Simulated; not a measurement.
## Mg (Fm-3m, 1 atom in the cell): vibrational entropy S against temperature, fitted and tested on a withheld row

This is not the structure that Mg takes at ambient pressure and room temperature (hexagonal, No. 194); it is a model or a phase of other conditions.

System: Mg (Fm-3m, 1 atom in the cell), 1 Mg in the cell. Cell as run: a = 3.177, b = 3.177, c = 3.177 Å, angles 60.0, 60.0, 60.0°, 1 atoms. From the study “Mg (Fm-3m, 1 atom in the cell): phonons and vibrational spectra”.

Method: DFT PBEsol, scalar-relativistic, plane waves, PAW. Settings shared by all rows: cutoff 420 eV, 16×16×16 k-mesh, 4×4×4 q-mesh, Methfessel-Paxton occupations, smearing width 0.15 eV. The program's warnings: eigensolver not converged. A phonon run warned that its eigensolver left some bands unconverged in a pass. These are harmonic frequencies at zero temperature: anharmonic shifts, linewidths and thermal expansion are left out.

Harmonic thermodynamic functions per atom, from the density of states. Interpolated from a 4×4×4 q mesh.

Results; the value marked ? is withheld:

```
temperature (K)  vibrational entropy S (J/mol-atom/K)
              0                                  0.00
             50                                  2.18
            100                                  9.63
            200                                 23.00
            300                                 32.27
            400                                 39.14
            500                                 44.56
            600                                 49.03
            700                                 52.83
            800                                 56.13
            900                                 59.04
           1000                                     ?
```

What vibrational entropy S should the row at temperature = 1000 K hold? Fit a suitable law to the other rows.

**Law.** At high temperature the harmonic entropy is S = 3R [ln(T/θ₀) + 1] + b/T², with kθ₀ the geometric mean of ħω, so S − 3R ln T is a straight line in 1/T² (3R = 24.943 J/(mol K), T in K). Only rows from 300 K up are used. In symbols, S − 3R ln T = c0 + c1 (10⁴/T²), with vibrational entropy S in J/mol-atom/K.

**Fit.** Least squares on 7 rows: the means are 0.0413953 for 10⁴/T² and -110.445 for S − 3R ln T; the sums about the means are Sxx = 0.00744136 and Sxy = 0.0474343. So c1 = Sxy/Sxx = 6.3744 and c0 = -110.445 − c1 × 0.0413953 = -110.708.

```
temperature (K)    10⁴/T²  S − 3R ln T  computed     fit  computed − fit
            300   0.11111    -110.0017     32.27  32.272          -0.002
            400    0.0625    -110.3075     39.14  39.138           0.002
            500      0.04    -110.4535     44.56  44.560           0.000
            600  0.027778    -110.5312     49.03  49.030           0.000
            700  0.020408    -110.5762     52.83  52.828           0.002
            800  0.015625    -110.6069     56.13  56.129           0.001
            900  0.012346    -110.6349     59.04  59.046          -0.006
```

The intercept is 3R (1 − ln θ₀), so θ₀ = exp(1 − c0/3R) = 230 K, or 160 cm⁻¹.

**Prediction.** At temperature = 1000 K, 10⁴/T² = 0.01, the fit gives S − 3R ln T = -110.6443, so the law predicts 61.659 J/mol-atom/K. The computed value is 61.66 J/mol-atom/K, within one unit of its last digit of the prediction. The row lies beyond the fitted rows, so this is an extrapolation.

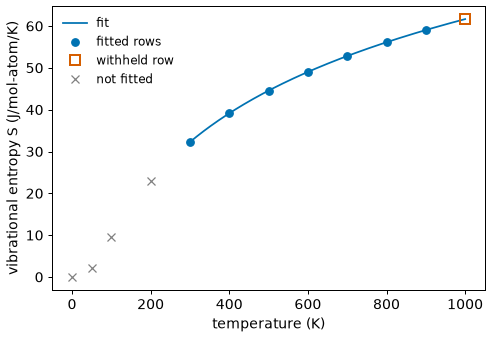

The rows, the fitted law and the withheld row.

The run (DFPT phonons, PBEsol, Mg, 1 atom, k-mesh 16×16×16, cutoff 420 eV, q-mesh 4×4×4) took 58 s on 4 threads of Arm Neoverse V2, shared host.

[Logs are printed without paths, hosts, clocks, repeated set-up lines and the standing remarks that a program may print on its own settings, such as how far it seeks lower states.]

[Hosts, paths, dates, database ids (printed as entryN), source tags and the programs' standing remarks are cut or masked in the printed files.]
